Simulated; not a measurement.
# Angle-resolved view of monolayer CeBrO, part 3 of 5

Aim: the bands that angle-resolved photoemission would see on monolayer CeBrO, and the vacuum level.

DFT, PBEsol+U, plane-wave PAW, default files, scalar-relativistic (the session's first sound run).

So far, gap on the k-mesh (eV): step 2 (the crystal that the slab is cut from) 2.15.

In doubt: a part-filled 4f shell, where there is one, can sit in one of many states, so energies may not be the lowest and differences between runs may mislead; derivatives with an open 4f shell can jump between states, which bears on forces and vibrations.

## 4. Layer-resolved bands, DOS and potential

The main run: bands along the zone's path, the projected DOS and the planar potential.

The input, input.yaml:

```yaml
crystal:
  lattice:
    - [3.9954881208, -3.0e-10, 0.0]
    - [-1.9977440602, 3.4601942133, 0.0]
    - [0.0, 0.0, 21.9100597338]
  atoms:
    - { symbol: Br, position: [0.3333333333, 0.6666666667, 0.6577560695] }
    - { symbol: Ce, position: [0.0, 0.0, 0.5682288122], spin: 1.0 }
    - { symbol: O, position: [0.6666666667, 0.3333333333, 0.5400522679] }
    - { symbol: O, position: [0.0, 0.0, 0.4599477321] }
    - { symbol: Ce, position: [0.6666666667, 0.3333333333, 0.4317711878], spin: 1.0 }
    - { symbol: Br, position: [0.3333333333, 0.6666666667, 0.3422439305] }
magnetization:
  spin_polarized: true
kpoints:
  mp_grid: { grid: [12, 12, 1] }
scf:
  occupations: { method: fermi_dirac, width: 0.05 }
  n_extra_bands: 9
hamiltonian:
  xc: pbesol
  pseudopotentials: { kind: paw }
  hubbard: [{ species: Ce, l: f, u_eff: 5 }]
output:
  forces: true
  write_potential: true
  volumetric_format: []
  efg: { contact_densities: true }
  dos:
    projected: true
    de: 0.05
    e_range: [-30, 12]
    method: { smearing: { sigma: 0.15, scheme: gaussian } }
  eigenstates:
    kpoints:
      - [0.33333333, 0.33333333, 0.0]
      - [0.31666667, 0.31666667, 0.0]
      - [0.3, 0.3, 0.0]
      - [0.28333333, 0.28333333, 0.0]
      - [0.26666667, 0.26666667, 0.0]
      - [0.25, 0.25, 0.0]
      # [... 40 more points ...]
      - [0.36666667, 0.26666667, 0.0]
      - [0.35, 0.3, 0.0]
    e_range: [-8.0, 4.0]
    unfold:
      supercell_matrix: [[1, 0, 0], [0, 1, 0], [0, 0, 1]]
      layers: { axis: 3, edges: [0.159679, 0.422531, 0.577469, 0.580287, 0.84032] }
```

Launch:

```
$ dft run input.yaml --threads 4 --pin off --max-ram 12288MiB --backend cpu --events-out ev --progress --plain --runs-dir out
```

Numbers of over 12 decimals in the logs are rounded to 6 here.

The log of the run:

```text
[...]
Ce: output.efg is read without spin–orbit coupling, which moves field gradients at and beside such atoms by some per cent and up to a factor of two; PAW files take it under magnetization.noncollinear and magnetization.spin_orbit
[...]
Crystal: 6 atoms, lattice volume = 302.910 Å³
Basis set: ecut = 420 eV, 5977 PW (Γ), exchange–correlation on 54×54×300 points (8 copies of the dense FFT grid, shifted against one another)
Bands: 49, of which v1, the nominal top of the filled ones, is band 25 counted from 1 (24 counted from 0)
Symmetry: 12 space group operations
[...]
k-points: 19 of 144
[...]
SCF iter   1: F=—  HF=-19578.213281 eV  |F-HF|=—  |Δ(HF+E_count)|=         —  Δρ=3.99e-2 (↑3.89e-2 ↓3.99e-2)  dr2=1.90e1  dr2_m=1.21e0  M=2.000 μB ∫|m|=2.011 μB  β_m=0.30  ethr=3.10e-3  ⟨swp⟩=6.8  Hψ=8823  notcnv=0  defer=32
[...]
SCF iter   7: F=—  HF=-19574.221350 eV  |F-HF|=—  |Δ(HF+E_count)|=   5.99e-4  Δρ=8.00e-5 (↑8.00e-5 ↓5.18e-5)  dr2=4.90e-5  dr2_m=5.95e-6  M=2.000 μB ∫|m|=2.076 μB  β_m=0.83  ethr=1.62e-6  ⟨swp⟩=2.5  Hψ=3255  notcnv=0
Bands: 34, of which v1, the nominal top of the filled ones, is band 25 counted from 1 (24 counted from 0)
Symmetry: 2 space group operations
k-points: 43 of 144 (time reversal used)
[...]
SCF iter   1: F=—  HF=-19569.927253 eV  |F-HF|=—  |Δ(HF+E_count)|=         —  Δρ=1.67e-2 (↑1.67e-2 ↓4.46e-3)  dr2=1.03e0  dr2_m=2.39e-1  M=0.981 μB ∫|m|=3.052 μB  ethr=2.00e-6  ⟨swp⟩=11.0  Hψ=23327  notcnv=0
[...]
SCF iter  17: F=-19574.284583 eV  HF=-19574.284583 eV  |F-HF|=3.31e-10  |Δ(HF+E_count)|=  9.79e-10  Δρ=2.02e-7 (↑2.02e-7 ↓1.84e-7)  dr2=2.98e-11  dr2_m=9.21e-11  M=2.000 μB ∫|m|=2.147 μB  ethr=1.00e-12  ⟨swp⟩=5.9  Hψ=17414  notcnv=0
SCF 1 converged in 17 iterations: F = -19574.284583 eV  dr2 = 2.98e-11
[...]
SCF converged after 24 iterations (7 of them in the search for the orbital order of the open f shells)
[...]
Magnetization: 2.0000 μB (26.0000 up, 24.0000 down)
Absolute magnetization: 2.1095 μB (∫|ρ↑−ρ↓|, with the PAW one-centre terms)
[...]
Per-site moments (μB) at R_I (Å): [(-0.00563132, 1.249063), (0.924452, 0.978634), (-0.012634, 0.978634), (-0.012634, 0.978634), (0.924452, 0.978634), (-0.00563132, 1.249063)]
Free energy (F): -19574.284583 eV
[...]
Internal energy: -19574.284583 eV  (E = F + TS)
E sigma→0 (E₀):  -19574.284583 eV
Fermi energy:    1.089948 eV
[...]
--- Forces (eV/Å), atoms counted from 1 ---
  atom   1  Br    -0.00000220     0.00000947     0.06245338
  atom   2  Ce     0.00010281     0.00017516     0.07521476
  atom   3  O     -0.00010034    -0.00006037     0.03385275
  atom   4  O     -0.00010034     0.00006037    -0.03385275
  atom   5  Ce     0.00010281    -0.00017516    -0.07521476
  atom   6  Br    -0.00000220    -0.00000947    -0.06245338
  max |Σ_I F_I| component: 5.24e-7 eV/Å
--- PAW observables at the nuclei: V_zz in 10²¹ V/m², potentials from the cell's mean, atoms counted from 1 ---
  atom   1  Br V_zz =    +4.176179   η = 0.0003   by run symmetry: allowed
            electrostatic potential = -4901.927625 V   contact ρ = 292711.670832 e/Å³   contact ρ_s (e/Å³): all electrons -0.009120, valence -0.002934
  atom   2  Ce V_zz =    +0.885536   η = 0.0013   by run symmetry: allowed
[...]
atom   3  O  V_zz =    -1.306688   η = 0.0001   by run symmetry: allowed
[...]
atom   4  O  V_zz =    -1.306688   η = 0.0001   by run symmetry: allowed
[...]
atom   5  Ce V_zz =    +0.885536   η = 0.0013   by run symmetry: allowed
[...]
atom   6  Br V_zz =    +4.176179   η = 0.0003   by run symmetry: allowed
[...]
--- Band table (eV; the first three rows and the last of 86) ---
  k-point 0 ↑: bands = [... 21 lower, -1.3031, -1.2261, -1.2261, -0.9519, -0.0880, 3.3000, 3.6440, 3.8070, ... 5 higher]
  k-point 1 ↑: bands = [... 21 lower, -1.3607, -1.3589, -1.2550, -0.9353, -0.0890, 3.2945, 3.5786, 3.8511, ... 5 higher]
  k-point 2 ↑: bands = [... 21 lower, -1.6215, -1.4858, -1.3442, -0.9014, -0.1308, 3.2334, 3.5367, 3.9522, ... 5 higher]
  k-point 42 ↓: bands = [... 21 lower, -1.9062, -1.7839, -1.7397, 2.7254, 3.9886, 4.4915, 4.5626, 4.6774, ... 5 higher]
Occupation matrices written to <dir>
```

Wall time 2.8 min (4 threads of Arm Neoverse V1, shared host); peak memory 1.4 GiB; 11 min of CPU time.

Numbers from this step:

```yaml
free_energy: -19574.2846 eV
fermi_energy: 1.090 eV
absolute_magnetization: 2.109 μB
site_moments: -0.005631, 0.9245, -0.01263, -0.01263, 0.9245, -0.005631 μB
symmetry_operations: 2
gap_on_the_k_mesh: 2.276 eV
zero_of_energy: valence-band maximum
share_of_occupied_states_in_no_projected_shell: 0.0024 of the occupied states in the window
ionisation_potential_upper_face: 6.379 eV
upper_vacuum_level_less_the_lowest_empty_level_kohn_sham_affinity: 4.103 eV
ionisation_potential_lower_face: 6.379 eV
```

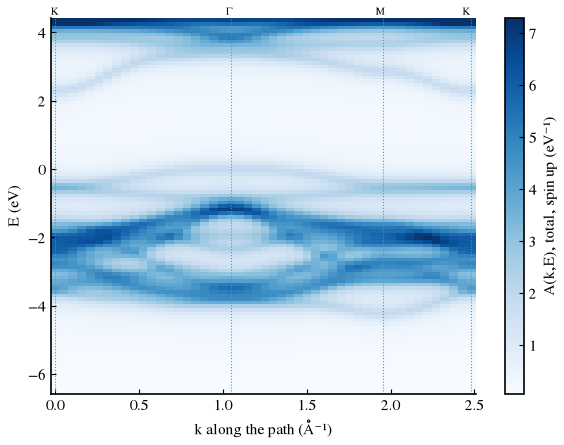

A(k,E), total, spin up over k along the path and E. Zero: valence-band maximum.

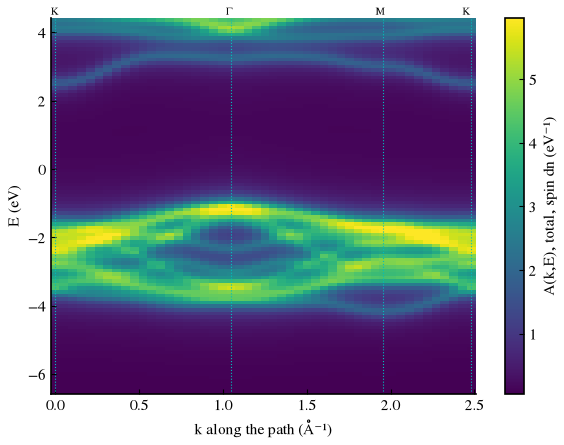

A(k,E), total, spin dn over k along the path and E. Zero: valence-band maximum.

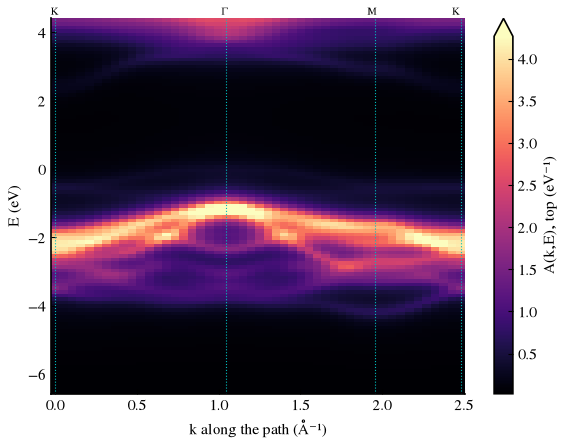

A(k,E), top over k along the path and E. Zero: valence-band maximum.

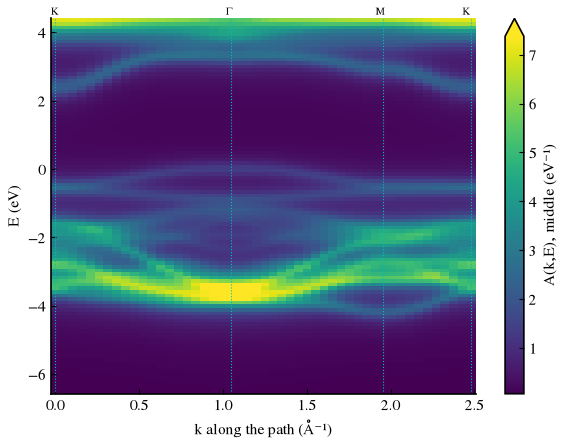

A(k,E), middle over k along the path and E. Zero: valence-band maximum.

Peaks of A(k,E) at the labelled points: for each region the eleven nearest the zero at most, each over 6 % of that point's highest, and the highest may be left out; weight and spread sum the levels within three half widths or 0.3 eV, so near peaks share levels. Peaks of the spectral function, the first 40 of 58 rows:

| point | weight on | E (eV) | A (1/eV) | weight near the peak | rms spread of levels (eV) |
| --- | --- | --- | --- | --- | --- |
| K | total | -3.48 | 8.554 | 6 | 0.126 |
| K | total | -2.78 | 9.88 | 12 | 0.333 |
| K | total | -2.38 | 11.82 | 16 | 0.337 |
| K | total | -0.54 | 3.745 | 2 | 0 |
| K | total | 2.42 | 2.72 | 2 | 0.114 |
| K | total | 4.36 | 10.64 | 13 | 0.311 |
| K | top | -3.48 | 1.625 | 1.005 | 0.11 |
| K | top | -2.2 | 4.113 | 4.781 | 0.267 |
| K | top | -0.54 | 0.487 | 0.219 | 0 |
| K | top | 4.38 | 1.492 | 1.883 | 0.32 |
| K | middle | -3.46 | 5.243 | 3.934 | 0.13 |
| K | middle | -2.8 | 5.666 | 5.654 | 0.309 |
| K | middle | -2.46 | 3.978 | 5.126 | 0.32 |
| K | middle | -1.88 | 3.874 | 4.911 | 0.331 |
| K | middle | -1.62 | 4.081 | 3.472 | 0.183 |
| K | middle | -0.54 | 2.602 | 1.459 | 0 |
| K | middle | 2.42 | 2.185 | 1.655 | 0.114 |
| K | middle | 4.36 | 7.043 | 8.506 | 0.308 |
| Γ | total | -3.46 | 11.25 | 12 | 0.264 |
| Γ | total | -2.32 | 4.63 | 3 | 0.19 |
| Γ | total | -1.92 | 3.734 | 4 | 0.36 |
| Γ | total | -1.18 | 13.67 | 10 | 0.137 |
| Γ | total | 0 | 2.234 | 1 | 0 |
| Γ | total | 3.4 | 4.32 | 6 | 0.277 |
| Γ | total | 4.4 | 11.02 | 15 | 0.356 |
| Γ | top | -3.46 | 1.122 | 1.383 | 0.308 |
| Γ | top | -3.06 | 1.172 | 1.085 | 0.228 |
| Γ | top | -2.32 | 1.663 | 1.074 | 0.172 |
| Γ | top | -1.92 | 1.157 | 1.285 | 0.328 |
| Γ | top | -1.18 | 5.743 | 3.897 | 0.091 |
| Γ | top | 4.38 | 2.592 | 3.448 | 0.337 |
| Γ | middle | -3.76 | 7.62 | 8.267 | 0.182 |
| Γ | middle | -3.46 | 8.853 | 9.075 | 0.233 |
| Γ | middle | -2.34 | 1.264 | 0.816 | 0.2 |
| Γ | middle | -1.92 | 1.369 | 1.382 | 0.354 |
| Γ | middle | -1.16 | 2.13 | 2.135 | 0.233 |
| Γ | middle | 0 | 1.407 | 0.754 | 0 |
| Γ | middle | 3.34 | 2.68 | 2.859 | 0.277 |
| Γ | middle | 4.4 | 5.433 | 7.513 | 0.368 |
| M | total | -4.18 | 3.733 | 2 | 0.032 |

The DOS has structure finer than the step of the table below, so its rows give means over 2 eV, whole bins alone (the curve runs from -20.8 to 4.10 eV). Peaks (eV: height): total -16.0: 11.3, -13.5: 9.70, -3.3: 11.7, -2.0: 13.9; Br 4p -2.7: 3.37, -2.0: 8.79; O 2p -3.3: 7.03, -1.9: 3.50; Ce 5d -3.3: 2.61, -2.1: 0.805, 3.2: 1.59, 4.0: 2.56; Ce 4f -1.9: 0.502, -0.7: 2.95.

* holds the states left over by the projection beside any projected weight of its own. DOS against E, zero at the valence-band maximum; means over each step; 7 of 10 lines; values in states/eV/cell:

| E (eV) | total | Br 4p | O 2p | Ce 5d | Ce 4f | Ce 6p* | Ce 6s |
| --- | --- | --- | --- | --- | --- | --- | --- |
| -18 | 1.96 | 0.00789 | 0.0108 | 0.139 | 0.00558 | 0 | 0.0833 |
| -16 | 4.27 | 0.0265 | 0.119 | 0.0542 | 0.00204 | 0 | 0.0289 |
| -14 | 3.73 | 0.00868 | 0.0168 | 0.174 | 0.00696 | 0 | 0.0847 |
| -12 | 0.00625 | 9.9e-6 | 0 | 1.1e-4 | 9.0e-6 | 0 | 1.9e-5 |
| -10 | 0 | 0 | 0 | 0 | 0 | 0 | 0 |
| -8 | 0 | 0 | 0 | 0 | 0 | 0 | 0 |
| -6 | 0 | 0 | 0 | 0 | 0 | 0 | 0 |
| -4 | 4.03 | 0.590 | 2.29 | 0.871 | 0.0412 | 0.0875 | 0.121 |
| -2 | 7.97 | 4.63 | 2.32 | 0.508 | 0.226 | 0.161 | 0.0854 |
| 0 | 1.00 | 0.0437 | 0.0807 | 0.0109 | 0.861 | 0.00429 | 0.00334 |
| 2 | 0.445 | 0.0128 | 0.0583 | 0.304 | 0.0507 | 0.0150 | 0.00276 |

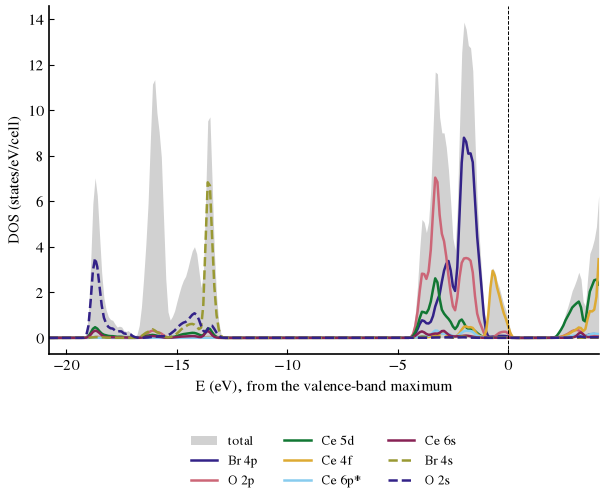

DOS, plotted against E.

Simulated valence spectra by photon energy, shown to 13 eV, since a deeper line would dwarf them at some energies; the 100 % can be that line's tail at the edge; this run's widths, added to any smearing of the DOS itself: Gaussian 0.1 eV, Lorentzian 0.1 eV plus 0.08 an eV of depth. Table of intensity by binding energy, zero at the valence-band maximum; values in % of the maximum within 13 eV:

| binding energy (eV) | 21.2 eV | 40.8 eV | 1486.7 eV | 5950 eV |
| --- | --- | --- | --- | --- |
| -1 | 0.933 | 1.19 | 1.35 | 1.36 |
| 0 | 4.45 | 12.1 | 12.7 | 4.64 |
| 1 | 15.2 | 17.6 | 24.5 | 17.5 |
| 2 | 97.2 | 81.0 | 96.1 | 96.2 |
| 3 | 73.5 | 90.3 | 47.3 | 43.3 |
| 4 | 29.4 | 37.9 | 17.3 | 15.9 |
| 5 | 3.05 | 3.92 | 2.66 | 3.14 |
| 6 | 1.16 | 1.62 | 1.67 | 2.44 |
| 7 | 0.633 | 1.04 | 1.56 | 2.59 |
| 8 | 0.402 | 0.854 | 1.74 | 3.13 |
| 9 | 0.279 | 0.845 | 2.19 | 4.13 |
| 10 | 0.205 | 0.985 | 3.07 | 5.94 |
| 11 | 0.157 | 1.36 | 4.92 | 9.70 |
| 12 | - | 2.40 | 9.94 | 19.9 |

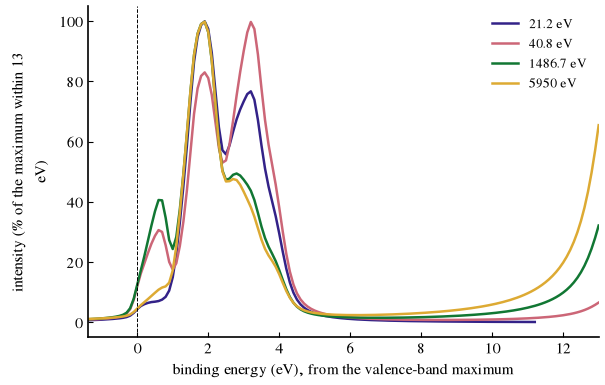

Intensity against binding energy.

Maxima picked by a test of local sharpness, so broad peaks and shoulders can be missing; peaks within 0.45 eV of a curve's cut are left out. Valence peaks, by row:

| photon energy (eV) | binding energy (eV) | height (% of the maximum within 13 eV) | main shell | its share (%) |
| --- | --- | --- | --- | --- |
| 21.2 | 3.172 | 76.86 | O 2p | 53.82 |
| 21.2 | 1.872 | 100 | Br 4p | 66.43 |
| 40.8 | 18.47 | 9.346 | Ce 5p | 56.74 |
| 40.8 | 15.92 | 25.34 | Ce 5p | 86.62 |
| 40.8 | 3.222 | 100 | O 2p | 84.13 |
| 40.8 | 1.872 | 83.04 | O 2p | 66.09 |
| 40.8 | 0.6221 | 30.94 | Ce 4f | 82.59 |
| 1487 | 18.47 | 28.14 | Ce 5p | 61.82 |
| 1487 | 15.92 | 79.49 | Ce 5p | 90.57 |
| 1487 | 13.77 | 55.35 | Ce 5p | 47.14 |
| 1487 | 2.772 | 49.48 | Br 4p | 67.34 |
| 1487 | 1.872 | 100 | Br 4p | 84.05 |
| 1487 | 0.6721 | 41.31 | Ce 4f | 86.01 |
| 5950 | 18.42 | 45.85 | Ce 5p | 80.13 |
| 5950 | 15.92 | 163.1 | Ce 5p | 92.95 |
| 5950 | 13.72 | 111.4 | Ce 5p | 48.13 |
| 5950 | 2.722 | 47.69 | Br 4p | 77.97 |
| 5950 | 1.872 | 100 | Br 4p | 91.78 |

The planar mean, electrostatic potential oscillates, so the rows of the table below give means over windows of 2 Å about each position, cut where the curve ends. Its maxima inside the range that stand out by 2 % of the span (Å: eV): 8.3: -0.689, 11.0: 2.14, 13.6: -0.689. Its minima: 7.6: -6.77, 9.6: -12.4, 12.3: -12.4, 14.3: -6.77.

From the valence-band maximum. The planar mean, electrostatic potential by z; means over each step:

| z (Å) | planar mean, electrostatic potential (eV) |
| --- | --- |
| 0 | 6.38 |
| 2 | 6.38 |
| 4 | 6.38 |
| 6 | 5.06 |
| 8 | -4.13 |
| 10 | -6.93 |
| 12 | -7.34 |
| 14 | -3.83 |
| 16 | 5.37 |
| 18 | 6.38 |
| 20 | 6.38 |

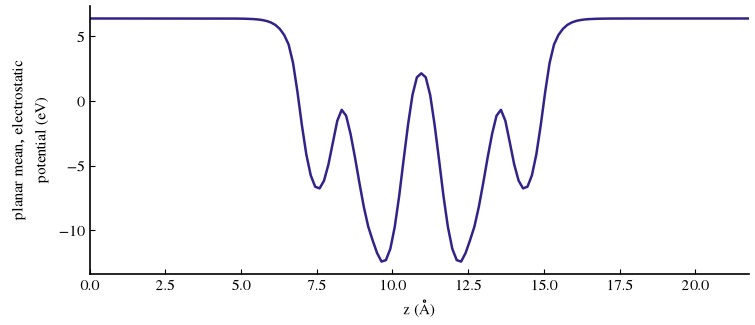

Planar mean, electrostatic potential against z.

The intensity has structure finer than the step of the table below, so its rows give means over 2.5 eV, whole bins alone (the curve runs from -20.8 to 1.40 eV). Peaks (eV: height): Br K-beta valence -2.00: 100.0; Br K-beta valence, E along x -1.90: 98.9; Br K-beta valence, E along y -1.90: 98.9; Br K-beta valence, E along z -2.10: 102; Br L3-N1 -13.60: 100.0.

Shapes are the site's partial DOS without matrix elements, which overweights lines from ligand s bands. Intensity against emission energy less the core level's binding energy, zero at the valence-band maximum; means over each step; 7 of 9 lines; values in % of the unpolarised maximum:

| emission energy less the core level's binding energy (eV) | Br K-beta valence | Br K-beta valence, E along x | Br K-beta valence, E along y | Br K-beta valence, E along z | Br L3-N1 | O K | O K, E along x |
| --- | --- | --- | --- | --- | --- | --- | --- |
| -17.5 | 1.30 | 1.25 | 1.25 | 1.39 | 13.6 | 0.988 | 1.03 |
| -15.0 | 1.75 | 1.72 | 1.72 | 1.80 | 56.0 | 1.43 | 1.48 |
| -12.5 | 2.20 | 2.19 | 2.19 | 2.23 | 59.1 | 0.391 | 0.399 |
| -10.0 | 3.58 | 3.56 | 3.56 | 3.62 | 10.5 | 0.354 | 0.360 |
| -7.5 | 7.73 | 7.67 | 7.67 | 7.85 | 3.74 | 0.825 | 0.845 |
| -5.0 | 26.6 | 26.3 | 26.3 | 27.3 | 2.66 | 13.8 | 14.8 |
| -2.5 | 84.0 | 83.3 | 83.3 | 85.5 | 3.24 | 70.6 | 70.6 |
| 0.0 | 43.1 | 44.7 | 44.7 | 39.9 | 1.14 | 6.24 | 4.54 |

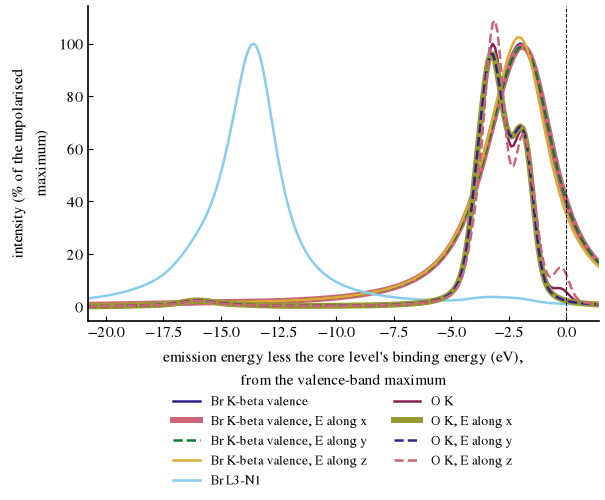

Intensity against emission energy less the core level's binding energy.

Sums over each group's atoms; left-over states aren't shared out by site. Site centres, by row:

| group | element | shell | occupied states | centre of occupied part (eV) | centre up to the window's top (eV) |
| --- | --- | --- | --- | --- | --- |
| layer 1 | Br | 4s | 1.82 | -13.62 | -13.59 |
| layer 1 | Br | 4p | 5.312 | -2.228 | -2.143 |
| layer 2 | Ce | 6s | 0.408 | -9.449 | -8.025 |
| layer 2 | Ce | 5p | 5.77 | -15.88 | -15.88 |
| layer 2 | Ce | 5d | 1.761 | -5.761 | -1.859 |
| layer 2 | Ce | 4f | 1.143 | -1.1 | 0.6335 |
| layer 3 | O | 2s | 1.692 | -16.69 | -16.47 |
| layer 3 | O | 2p | 4.837 | -3.172 | -2.972 |
| inner group | O | 2s | 1.692 | -16.69 | -16.47 |
| inner group | O | 2p | 4.837 | -3.172 | -2.972 |
| inner group | Ce | 6s | 0.408 | -9.449 | -8.025 |
| inner group | Ce | 5p | 5.77 | -15.88 | -15.88 |
| inner group | Ce | 5d | 1.761 | -5.761 | -1.859 |
| inner group | Ce | 4f | 1.143 | -1.1 | 0.6335 |
| other layers | Br | 4s | 1.82 | -13.62 | -13.59 |
| other layers | Br | 4p | 5.312 | -2.228 | -2.143 |

(Continued in part 4 of 5.)

[Logs are printed without paths, hosts, clocks, repeated set-up lines and the standing remarks that a program may print on its own settings, such as how far it seeks lower states.]

[Hosts, paths, dates, database ids (printed as entryN), source tags and the programs' standing remarks are cut or masked in the printed files.]

[Maps of the electrostatic potential energy from the program leave out the sawtooth potential of an applied field or a dipole correction, so their vacuum need not be flat; work functions include it.]
